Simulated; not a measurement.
Single-point calculation of Ti3AlC

System: Ti3AlC (Pm-3m, 5 atoms in the cell).
Method: DFT, PBEsol, plane waves, PAW, spin-polarised.

The structure derives from a Materials Project entry.

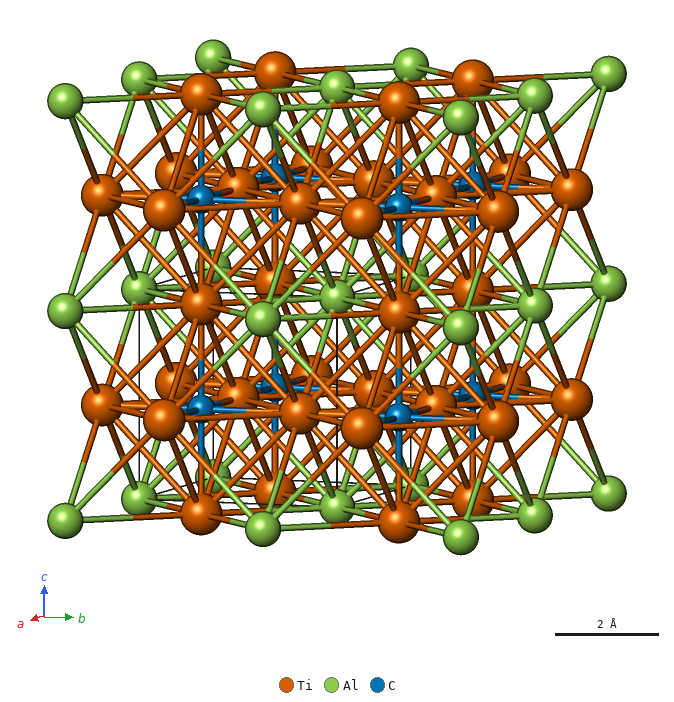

The structure (ball-and-stick view of the cell of the calculation, repeated 2 × 2 × 2, seen slightly off an axis). Near neighbours in the crystal (not all of them lie inside the picture): Ti has 4 Al at 2.91 Å, 2 C at 2.06 Å and 8 Ti at 2.91 Å; Al has 12 Ti at 2.91 Å; C has 6 Ti at 2.06 Å.

Results in brief:

```csv
quantity,value
outcome,converged
space group (tolerance 0.01 Å),Pm-3m (221)
electrons treated,43
free energy,−8196.1636 eV
Fermi energy,12.761 eV
gap on the k-point mesh,none (metallic)
net moment of the cell,0.00 μB
integrated absolute moment,0.00 μB
pressure,3.57 GPa
largest force (length of the vector),under 0.001 eV/Å
hardware,"2 threads of Intel Xeon (Granite Rapids), 32 GiB of memory available, shared host"
wall time,0.73 s (CPU time 1.2 s)
peak memory,0.37 GiB
```

Settings chosen away from the usual ones: kpoints.mp_grid.grid set to [3, 3, 3] (from [8, 8, 8]); basis.ecutwfc set to 350 eV (from 420); magnetization set to {"spin_polarized": true}. These settings are looser than, or depart from, a standard set-up, so the numbers are not reference values for this system. Results for this metal are sensitive to the k-point mesh. Warnings of the run: the cutoff is below the recommended one; spin is on but no starting moments are given; the state was not tested for a lower one.

Input file:
```yaml
crystal:
  lattice:
    - [4.116069377, 0.0, 0.0]
    - [0.0, 4.116069377, 0.0]
    - [0.0, 0.0, 4.116069377]
  atoms:
    - { symbol: Ti, position: [0.5, 0.5, 0.0] }
    - { symbol: Ti, position: [0.5, 0.0, 0.5] }
    - { symbol: Ti, position: [0.0, 0.5, 0.5] }
    - { symbol: Al, position: [0.0, 0.0, 0.0] }
    - { symbol: C, position: [0.5, 0.5, 0.5] }
basis:
  ecutwfc: "350 eV"
kpoints:
  mp_grid: { grid: [3, 3, 3] }
hamiltonian:
  xc: pbesol
scf:
  occupations: { method: fermi_dirac, width: 0.15 }
output:
  forces: true
  eigenvalues: true
  stress: true
magnetization:
  spin_polarized: true
```

Launch command:
```bash
dft run input.yaml --threads 2 --pin off --max-ram 7168MiB --backend cpu --events-out ev --progress --plain --runs-dir out
```

The program's output:
```
Warning: basis.ecutwfc = 350 eV is below the records' recommended 420 eV, and the density's cutoff is lower with it unless basis.ecutrho_ratio is high enough to keep the records' density cutoff: compare with a run at a higher cutoff
band count auto-derived: 30 (N_el = 43.0; filled up to band 22; 27 by the electrons, moments and atoms)
Engine: dft, x86_64-unknown-linux-gnu
Pseudopotentials: kind: paw
Pseudopotential: Ti, paw, valence charge 12, recommended cutoff 420 eV (normal), Ti.paw
Pseudopotential: Al, paw, valence charge 3, recommended cutoff 420 eV (normal), Al.paw
Pseudopotential: C, paw, valence charge 4, recommended cutoff 420 eV (normal), C.paw
Functional definition: PBEsol
  exchange = pbesol_x
  correlation = pbesol_c
Crystal: 5 atoms, lattice volume = 69.735 Å³
Basis set: ecut = 350 eV, 1021 PW (Γ), exchange–correlation on 54×54×54 points (8 copies of the dense FFT grid, shifted against one another)
Bands: 30, of which v1, the nominal top of the filled ones, is band 22 counted from 1 (21 counted from 0)
Symmetry: 48 space group operations
Space group: Pm-3m (ITA 221), of the structure as read, at distance tolerance 4.1e-5 Å
k-points: 4 of 27
Non-local potential: Ti, projectors of the file, l = 0: 3, l = 1: 2, l = 2: 3, l = 3: 1
Non-local potential: Al, projectors of the file, l = 0: 2, l = 1: 2, l = 2: 1
Non-local potential: C, projectors of the file, l = 0: 2, l = 1: 2, l = 2: 1
PAW form: soft (Blöchl's): semilocal exchange-correlation on the pseudo side does not see the compensation charge
PAW frozen core: Ti, regenerated for the run's functional, and the local potential with it (the file was generated under x = pbe(κ = 0.804, μ = 0.2195149727645171), c = pbe(β = 0.06672455060314922))
PAW frozen core: Al, regenerated for the run's functional, and the local potential with it (the file was generated under x = pbe(κ = 0.804, μ = 0.2195149727645171), c = pbe(β = 0.06672455060314922))
PAW frozen core: C, regenerated for the run's functional, and the local potential with it (the file was generated under x = pbe(κ = 0.804, μ = 0.2195149727645171), c = pbe(β = 0.06672455060314922))
PAW one-centre angular grid: Ti, 590 points (default); XC on 64 Gauss nodes
PAW one-centre angular grid: Al, 110 points (default); XC on 64 Gauss nodes
PAW one-centre angular grid: C, 110 points (default); XC on 64 Gauss nodes
Initial density: superposition of atomic densities (chi_scale 0.1, normalization cell, long waves kept (reshape's long-wave potential 0.00 eV rms))
Initial wavefunctions: pseudopotential atomic-orbital guess
Functional: x = pbesol(κ = 0.804, μ = 0.12345679012345678), c = pbesol(β = 0.046)
SCF iter   1: F=—  HF=-8198.296977 eV  |F-HF|=—  |Δ(HF+E_count)|=         —  Δρ=4.31e-2 (↑4.31e-2 ↓4.31e-2)  dr2=8.49e0  dr2_m=0.00e0  M=0.000 μB ∫|m|=0.000 μB  β_m=0.30  ethr=3.10e-3  ⟨swp⟩=5.2  Hψ=484  notcnv=0
preconditioner: auto → Kerker (q_TF=auto, 2.517 Å⁻¹)  [metal: Δε(μ)=0.171 eV  Ē_g=6.372 eV  σ=0.150 eV  W_gap=0.28  n_scr=18 (ndim 8)  ℏωp=19.4 eV  f_vac=0.000  D(μ)=3.91/eV (n_scr^D=32)]
spin=Collinear: Kerker preconditioning applied to the charge; magnetization (m = ρ↑ − ρ↓) channel mixes plain (no charge-response kernel on spin).
SCF iter   2: F=—  HF=-8196.858165 eV  |F-HF|=—  |Δ(HF+E_count)|=    1.44e0  Δρ=2.21e-2 (↑2.21e-2 ↓2.21e-2)  dr2=2.68e0  dr2_m=0.00e0  M=0.000 μB ∫|m|=0.000 μB  β_m=0.45  ethr=3.10e-3  ⟨swp⟩=2.5  Hψ=224  notcnv=0
SCF iter   3: F=—  HF=-8191.290305 eV  |F-HF|=—  |Δ(HF+E_count)|=    5.57e0  Δρ=8.14e-2 (↑8.14e-2 ↓5.98e-2)  dr2=1.33e0  dr2_m=3.09e0  M=5.840 μB ∫|m|=5.840 μB  ethr=3.10e-3  ⟨swp⟩=2.2  Hψ=199  notcnv=0
Mixer restart at iter 3: flushing history
SCF iter   4: F=—  HF=-8195.215193 eV  |F-HF|=—  |Δ(HF+E_count)|=         —  Δρ=4.49e-2 (↑4.14e-2 ↓4.49e-2)  dr2=2.56e-1  dr2_m=1.15e0  M=1.951 μB ∫|m|=2.122 μB  β_m=0.45  ethr=3.09e-3  ⟨swp⟩=5.0  Hψ=548  notcnv=0
SCF iter   5: F=—  HF=-8195.702864 eV  |F-HF|=—  |Δ(HF+E_count)|=   4.88e-1  Δρ=2.96e-2 (↑2.96e-2 ↓2.95e-2)  dr2=1.09e-1  dr2_m=5.43e-1  M=1.494 μB ∫|m|=1.662 μB  β_m=0.73  ethr=5.96e-4  ⟨swp⟩=2.0  Hψ=312  notcnv=0
SCF iter   6: F=—  HF=-8196.142795 eV  |F-HF|=—  |Δ(HF+E_count)|=   4.40e-1  Δρ=6.97e-3 (↑3.52e-3 ↓6.97e-3)  dr2=1.49e-2  dr2_m=1.65e-2  M=0.342 μB ∫|m|=0.474 μB  β_m=0.73  ethr=2.54e-4  ⟨swp⟩=2.0  Hψ=367  notcnv=0
SCF iter   7: F=—  HF=-8196.156554 eV  |F-HF|=—  |Δ(HF+E_count)|=   1.38e-2  Δρ=2.97e-3 (↑2.97e-3 ↓2.14e-3)  dr2=8.97e-4  dr2_m=4.00e-3  M=0.148 μB ∫|m|=0.232 μB  β_m=0.87  ethr=3.46e-5  ⟨swp⟩=2.9  Hψ=542  notcnv=0
SCF iter   8: F=—  HF=-8196.163564 eV  |F-HF|=—  |Δ(HF+E_count)|=   7.01e-3  Δρ=6.58e-4 (↑4.00e-4 ↓6.58e-4)  dr2=4.87e-4  dr2_m=1.44e-4  M=0.010 μB ∫|m|=0.028 μB  β_m=0.89  ethr=2.09e-6  ⟨swp⟩=2.6  Hψ=439  notcnv=0
Mixer restart at iter 8: flushing history
SCF iter   9: F=—  HF=-8196.163725 eV  |F-HF|=—  |Δ(HF+E_count)|=         —  Δρ=8.33e-5 (↑8.33e-5 ↓8.33e-5)  dr2=3.45e-5  dr2_m=0.00e0  M=0.000 μB ∫|m|=0.000 μB  β_m=0.89  ethr=1.13e-6  ⟨swp⟩=9.0  Hψ=391  notcnv=0
SCF iter  10: F=—  HF=-8196.163568 eV  |F-HF|=—  |Δ(HF+E_count)|=   1.56e-4  Δρ=3.64e-5 (↑3.64e-5 ↓3.64e-5)  dr2=6.13e-6  dr2_m=0.00e0  M=0.000 μB ∫|m|=0.000 μB  β_m=0.94  ethr=8.03e-8  ⟨swp⟩=1.0  Hψ=152  notcnv=0
SCF iter  11: F=-8196.163566 eV  HF=-8196.163566 eV  |F-HF|=3.95e-8  |Δ(HF+E_count)|=   2.35e-6  Δρ=4.24e-6 (↑4.24e-6 ↓4.24e-6)  dr2=5.67e-8  dr2_m=0.00e0  M=0.000 μB ∫|m|=0.000 μB  ethr=2.33e-10  ⟨swp⟩=3.0  Hψ=408  notcnv=0
SCF 1 converged in 11 iterations: F = -8196.163566 eV  dr2 = 5.67e-8
  greatest PAW one-centre occupation: 0.999 electrons in one spin orbital (limit 2), on the Ti atom at site 2 (counted from 0), in its partial waves of l = 0
```

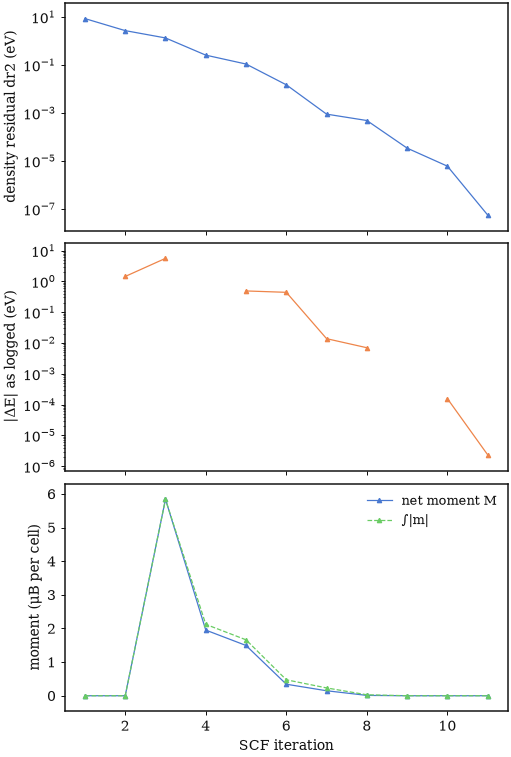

Convergence of the self-consistent field: density residual dr2, size of the energy change and magnetic moment against the SCF iteration. The residual falls at every step. The net moment starts and ends at 0.0 μB per cell, with excursions between 0.0 and 5.8 on the way, and ∫|m| falls to zero.

```
SCF converged after 11 iterations
Magnetization: 0.0000 μB (21.5000 up, 21.5000 down)
Absolute magnetization: 0.0000 μB (∫|ρ↑−ρ↓|)
Spin contamination: 0.0000 ħ² per cell (⟨S²⟩ above its minimum at these occupations)
Per-site moments (μB) at R_I (Å): [(0.0, 0.8489393090062499), (0.0, 0.8489393090062499), (0.0, 0.8489393090062499), (0.0, 1.2005814844282823), (0.0, 0.8489393090062499)]
Free energy (F): -8196.163566 eV
Harris-Foulkes:  -8196.163566 eV  (|F-HF|=3.95e-8)
Internal energy: -8195.899963 eV  (E = F + TS)
E sigma→0 (E₀):  -8196.031764 eV
Entropy (-TS):   -0.263603 eV (-52.721 meV/atom)
Fermi energy:    12.760897 eV
--- Per-component energies (eV) ---
  E_band       = -449.882813
  E_kinetic    = 936.643453
  E_local      = -3024.658866  (includes V_loc(G=0)·N_el)
  E_nonlocal   = 63.535675
  E_hartree    = 1277.412549
  E_xc         = -381.176925
  E_vxc        = -458.292682  (∫ρ·V_xc dr)
  E_paw        = -3617.571097  (= ΣΔE_a)
  E_vpaw       = -521.944108  (= ΣTr[D̂ρ^β])
  E_aug_tail   = 0.001501  (compensation charges beyond the density's cutoff)
  E_ewald      = -3450.544645
  E_core_change = 0.458392  (= ΣΔE_core)
  E_smearing   = -0.263603  (= −TS)
  E_closure    = -0.000000  (closes the sum)
  Σ components = -8196.163566   (vs F -8196.163566, Δ=0.00e0)
--- Forces (eV/Å), atoms counted from 1 ---
  atom   1  Ti     0.00000000    -0.00000000     0.00000000
  atom   2  Ti     0.00000000    -0.00000000    -0.00000000
  atom   3  Ti     0.00000000     0.00000000    -0.00000000
  atom   4  Al     0.00000000    -0.00000000     0.00000000
  atom   5  C     -0.00000000    -0.00000000    -0.00000000
  max |Σ_I F_I| component: 4.18e-29 eV/Å
--- Stress (GPa, compression-positive) ---
        3.567319       0.000000      -0.000000
        0.000000       3.567319       0.000000
        0.000000       0.000000       3.567319
  P = ⅓ Tr σ = 3.5673 GPa (35.673 kbar)
--- Band table (eV; the first three rows and the last of 8) ---
  k-point 0 ↑: bands = ["-43.7590", "-43.6250", "-43.6250", "-20.3513", "-20.3513", "-20.3513", "-20.0438", "-20.0438", "-20.0438", "-19.8593", "-19.8593", "-19.8593", "0.8669", "5.7671", "10.9568", "10.9568", "10.9665", "10.9665", "10.9665", "11.2293", "11.2293", "11.2293", "14.2971", "14.2971", "14.2971", "15.0911", "15.0911", "15.3468", "15.3468", "15.3468"]
  k-point 1 ↑: bands = ["-43.7307", "-43.6534", "-43.6248", "-20.2877", "-20.2877", "-20.2418", "-20.0697", "-20.0697", "-20.0512", "-19.9937", "-19.8984", "-19.8984", "1.5106", "6.3081", "8.9342", "10.2288", "10.3264", "10.3264", "11.3198", "11.3198", "11.5697", "11.8105", "13.5325", "13.7706", "14.3042", "14.3042", "15.0411", "15.3764", "16.3048", "16.3048"]
  k-point 2 ↑: bands = ["-43.7074", "-43.6585", "-43.6429", "-20.3453", "-20.2230", "-20.2137", "-20.1345", "-20.0760", "-20.0627", "-19.9684", "-19.9479", "-19.8493", "2.1567", "6.8984", "8.1905", "8.9284", "9.7792", "10.2655", "10.6737", "11.2398", "12.3644", "12.5909", "13.2254", "13.4965", "14.3358", "14.7023", "14.7248", "14.8165", "15.5153", "16.5662"]
  k-point 3 ↓: bands = ["-43.6917", "-43.6581", "-43.6581", "-20.4958", "-20.2417", "-20.2417", "-20.2406", "-19.9790", "-19.9790", "-19.9307", "-19.8597", "-19.8597", "2.8135", "7.3014", "8.0416", "8.0416", "8.4349", "10.5764", "11.0213", "11.0213", "12.8597", "12.8597", "13.5462", "13.5531", "13.5531", "13.8945", "14.7759", "14.7759", "16.2294", "16.2775"]
```
